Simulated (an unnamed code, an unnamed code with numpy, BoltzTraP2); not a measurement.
# Band extrema and thermoelectric coefficients of BN, part 4 of 4

Wanted: the gap, valleys, effective masses and constant-relaxation-time transport of BN.

unnamed code; DFT LDA, scalar-relativistic, plane waves, PAW.

So far, hole density-of-states mass at 300 K (m_e): step 9 (Boltzmann transport at constant relaxation time) 1.37.

## 10. BoltzTraP2 (continued)

Resolved: 1.6 or more steps of the interpolation mesh to the thermal or Fermi wavevector, and some 400 points in the thermal shell; interpolated between the rows of .condtens and .halltens to the stated doping. Transport, by row:

| T (K) | doping (cm^-3, + holes) | mu - E_VBM (eV) | S x (uV/K) | S y (uV/K) | S z (uV/K) | sigma/tau x (1/(Ω m s)) | sigma/tau y (1/(Ω m s)) | sigma/tau z (1/(Ω m s)) | kappa_e/tau x (W/(m K s)) | kappa_e/tau y (W/(m K s)) | kappa_e/tau z (W/(m K s)) | R_H xyz, B along z (cm³/C) | resolved by the mesh |
| --- | --- | --- | --- | --- | --- | --- | --- | --- | --- | --- | --- | --- | --- |
| 300 | -1.00e21 | 3.725 | -18.9 | -29.4 | -45.9 | 7.49e18 | 3.23e19 | 1.15e20 | 4.72e13 | 2.49e14 | 8.22e14 | -0.00646 | no |
| 300 | -3.00e20 | 3.489 | -34.9 | -58.2 | -51.7 | 2.88e18 | 1.07e19 | 3.39e19 | 2.16e13 | 7.15e13 | 2.82e14 | -0.0211 | no |
| 300 | -1.00e20 | 3.375 | -83.5 | -97.9 | -103.6 | 1.09e18 | 3.57e18 | 1.24e19 | 7.75e12 | 2.38e13 | 7.96e13 | -0.0643 | no |
| 300 | -3.00e19 | 3.307 | -178.2 | -169 | -163.6 | 3.41e17 | 1.09e18 | 3.80e18 | 1.80e12 | 6.69e12 | 2.43e13 | -0.212 | no |
| 300 | -1.00e19 | 3.266 | -253.6 | -250.8 | -252.6 | 1.11e17 | 3.66e17 | 1.27e18 | 7.24e11 | 2.21e12 | 7.03e12 | -0.634 | no |
| 300 | -1.00e18 | 3.201 | -431.4 | -442.3 | -453.6 | 1.19e16 | 3.71e16 | 1.24e17 | 8.02e10 | 2.17e11 | 6.30e11 | -6.26 | no |
| 300 | 1.00e18 | 0.0962 | 570.2 | 551.2 | 566.6 | 3.17e16 | 1.52e16 | 3.98e16 | 1.85e11 | 8.37e10 | 2.12e11 | 5.23 | no |
| 300 | 1.00e19 | 0.0352 | 374.6 | 354.4 | 368.5 | 3.16e17 | 1.50e17 | 4.00e17 | 1.82e12 | 8.43e11 | 2.16e12 | 0.522 | no |
| 300 | 3.00e19 | 0.0035 | 284.5 | 263.5 | 274.7 | 9.55e17 | 4.46e17 | 1.21e18 | 5.33e12 | 2.56e12 | 6.69e12 | 0.173 | no |
| 300 | 1.00e20 | -0.0386 | 185.1 | 171.7 | 175.7 | 3.35e18 | 1.44e18 | 4.06e18 | 1.76e13 | 8.70e12 | 2.44e13 | 0.0512 | no |
| 300 | 3.00e20 | -0.0955 | 96.1 | 104.5 | 109.6 | 9.65e18 | 4.05e18 | 1.14e19 | 7.25e13 | 2.75e13 | 8.43e13 | 0.0171 | no |
| 300 | 1.00e21 | -0.2087 | 47.5 | 56.3 | 47.7 | 4.04e19 | 1.35e19 | 4.13e19 | 1.86e14 | 9.32e13 | 2.87e14 | 0.00316 | no |
| 550 | -1.00e21 | 3.718 | -30.3 | -47.5 | -54 | 6.97e18 | 3.28e19 | 1.14e20 | 8.58e13 | 4.33e14 | 1.46e15 | -0.00642 | no |
| 550 | -3.00e20 | 3.48 | -77.9 | -91.1 | -92.3 | 2.86e18 | 1.06e19 | 3.60e19 | 3.34e13 | 1.29e14 | 4.49e14 | -0.0212 | no |
| 550 | -1.00e20 | 3.358 | -143.7 | -154.7 | -154.8 | 1.06e18 | 3.57e18 | 1.24e19 | 1.12e13 | 4.09e13 | 1.40e14 | -0.0638 | no |
| 550 | -3.00e19 | 3.273 | -236.1 | -243.5 | -243.6 | 3.30e17 | 1.08e18 | 3.72e18 | 3.23e12 | 1.19e13 | 4.09e13 | -0.213 | no |
| 550 | -1.00e19 | 3.212 | -326.5 | -333 | -333.6 | 1.11e17 | 3.61e17 | 1.24e18 | 1.08e12 | 3.91e12 | 1.33e13 | -0.637 | no |
| 550 | -1.00e18 | 3.099 | -522.1 | -528.9 | -530.3 | 1.11e16 | 3.62e16 | 1.24e17 | 1.09e11 | 3.88e11 | 1.31e12 | -6.36 | no |
| 550 | 1.00e18 | 0.2271 | 651.7 | 639.2 | 648.6 | 3.28e16 | 1.41e16 | 4.00e16 | 3.62e11 | 1.50e11 | 4.44e11 | 4.79 | no |
| 550 | 1.00e19 | 0.1169 | 453.9 | 441.6 | 450.8 | 3.28e17 | 1.40e17 | 4.00e17 | 3.65e12 | 1.51e12 | 4.47e12 | 0.477 | no |
| 550 | 3.00e19 | 0.0626 | 360.3 | 348.6 | 357.3 | 9.87e17 | 4.19e17 | 1.20e18 | 1.10e13 | 4.55e12 | 1.35e13 | 0.158 | no |
| 550 | 1.00e20 | -0.0024 | 260.1 | 250.3 | 258.1 | 3.31e18 | 1.38e18 | 4.00e18 | 3.79e13 | 1.53e13 | 4.62e13 | 0.0467 | no |
| 550 | 3.00e20 | -0.076 | 177.7 | 169.5 | 176.8 | 9.94e18 | 4.05e18 | 1.20e19 | 1.21e14 | 4.67e13 | 1.43e14 | 0.0146 | no |
| 550 | 1.00e21 | -0.1976 | 99.3 | 97.8 | 103.2 | 3.44e19 | 1.31e19 | 4.04e19 | 4.31e14 | 1.58e14 | 5.24e14 | 0.00324 | no |
| 800 | -1.00e21 | 3.707 | -48.1 | -67.4 | -70.4 | 6.73e18 | 3.24e19 | 1.13e20 | 1.34e14 | 5.97e14 | 2.07e15 | -0.00641 | no |
| 800 | -3.00e20 | 3.466 | -106.8 | -124.8 | -125.1 | 2.74e18 | 1.04e19 | 3.59e19 | 4.22e13 | 1.78e14 | 6.17e14 | -0.0212 | no |
| 800 | -1.00e20 | 3.331 | -183 | -198.9 | -198.7 | 1.00e18 | 3.53e18 | 1.22e19 | 1.42e13 | 5.73e13 | 1.98e14 | -0.0638 | no |
| 800 | -3.00e19 | 3.225 | -279.5 | -293.6 | -293.6 | 3.12e17 | 1.07e18 | 3.68e18 | 4.21e12 | 1.68e13 | 5.81e13 | -0.213 | no |
| 800 | -1.00e19 | 3.142 | -371.9 | -385.4 | -385.6 | 1.05e17 | 3.56e17 | 1.23e18 | 1.40e12 | 5.57e12 | 1.92e13 | -0.638 | no |
| 800 | -1.00e18 | 2.98 | -569.1 | -582.4 | -582.7 | 1.05e16 | 3.57e16 | 1.23e17 | 1.39e11 | 5.55e11 | 1.90e12 | -6.38 | no |
| 800 | 1.00e18 | 0.3753 | 708.6 | 695.6 | 706.5 | 3.32e16 | 1.35e16 | 4.01e16 | 5.65e11 | 2.11e11 | 6.78e11 | 4.13 | no |
| 800 | 1.00e19 | 0.2157 | 510.7 | 497.7 | 508.6 | 3.32e17 | 1.35e17 | 4.01e17 | 5.69e12 | 2.12e12 | 6.82e12 | 0.412 | no |
| 800 | 3.00e19 | 0.1382 | 416.8 | 404 | 414.8 | 9.98e17 | 4.04e17 | 1.20e18 | 1.71e13 | 6.36e12 | 2.05e13 | 0.136 | no |
| 800 | 1.00e20 | 0.0491 | 315.7 | 303.3 | 313.9 | 3.33e18 | 1.34e18 | 4.01e18 | 5.78e13 | 2.13e13 | 6.91e13 | 0.04 | no |
| 800 | 3.00e20 | -0.0436 | 228.5 | 216.7 | 227.1 | 1.00e19 | 3.95e18 | 1.20e19 | 1.78e14 | 6.42e13 | 2.11e14 | 0.0124 | no |
| 800 | 1.00e21 | -0.1785 | 146.3 | 134.5 | 145.8 | 3.37e19 | 1.27e19 | 4.02e19 | 6.31e14 | 2.15e14 | 7.37e14 | 0.00284 | no |

## 11. Transport again, with the gap or the interpolation changed

Another number of star functions tests whether the interpolation has settled.

This step: DFT LDA, scalar-relativistic, plane waves, PAW (unnamed code with numpy post-processing).

This step gave:

```
hole density-of-states mass at 300 K     : 1.3 m_e, all valleys
electron density-of-states mass at 300 K : 0.71 m_e, all valleys; rough where light
```

Mean of the diagonal. Seebeck coefficient against p-type doping:

| p-type doping (cm^-3) | 600 K (μV/K) | 900 K (μV/K) |
| --- | --- | --- |
| 1.0e17 | 862 | 923 |
| 1.0e18 | 664 | 725 |
| 3.0e18 | 570 | 630 |
| 1.0e19 | 466 | 527 |
| 3.0e19 | 372 | 432 |
| 1.0e20 | 272 | 331 |
| 3.0e20 | - | 242 |
| 1.0e21 | 111 | 157 |

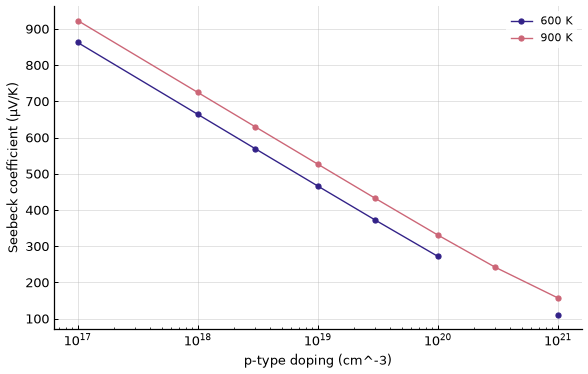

Seebeck coefficient, plotted against p-type doping.

Settings: bands on 12×12×12 points, 368 star functions (1 a point), sums on 48×48×48; no shift of the gap.

For p-type 1e18 cm⁻³ at 900 K the Seebeck coefficient goes from 722 to 725 µV/K.

## 12. Outcome

| Property | Result |
| --- | --- |
| gap | 3.273 eV, indirect |
| valence-band maximum | k = (-0.5, -0.64, -0.14) |
| conduction-band minimum | T |
| electron masses (mₑ) | 0.211, 0.748, 2.32 |
| hole masses (mₑ) | 0.653, 0.766, 1.87 |
| hole valleys | 2 |
| Seebeck coefficient at 300 K, p-type 1e19 cm⁻³ (x, y, z) | 367, 364, 369 µV/K |

What this shows: BN has an indirect gap of 3.27 eV at this level, from k = (-0.5, -0.64, -0.14) to T, with conductivity masses of 0.46 mₑ (from the curvature) for electrons and 0.89 mₑ for holes. The conduction valley is strongly anisotropic: its heaviest mass is 11 times its lightest. Between 1e17 and 1e18 cm⁻³ the Seebeck coefficient of holes falls by 198 µV/K, the (k/e) ln 10 = 198 µV/K a decade of a non-degenerate gas. The Lorenz number goes from 1.91 there (1.86 for one parabolic band at constant τ) to 2.39 at 1e21 cm⁻³, near the degenerate limit of 2.44, in 1e-8 V²/K². Semilocal functionals usually give gaps that are too small, and light masses that are too light along with them.

Wall times in the study that this comes from, which may hold more runs than are used here (LDA, BN, 2 atoms), all on 2 threads of Arm Neoverse V2, shared host:

| program | run | k-mesh | cutoff | dense mesh | wall time |
| --- | --- | --- | --- | --- | --- |
| unnamed code | cell relaxation | 12×12×12 | 420 eV | – | 7.5 s |
| unnamed code | SCF, dense-mesh levels and bands, from a saved state | 12×12×12 | 420 eV | 12×12×12 | 4.7 s |
| BoltzTraP2 | BoltzTraP2 interpolation and integration | – | – | 12×12×12 | 4 s |

[Launcher and loader lines and one remark on files are left out of these logs.]

[Logs are printed without paths, hosts, clocks, repeated set-up lines and the standing remarks that a program may print on its own settings, such as how far it seeks lower states.]

[Hosts, paths, dates, database ids (printed as entryN), source tags and the programs' standing remarks are cut or masked in the printed files.]
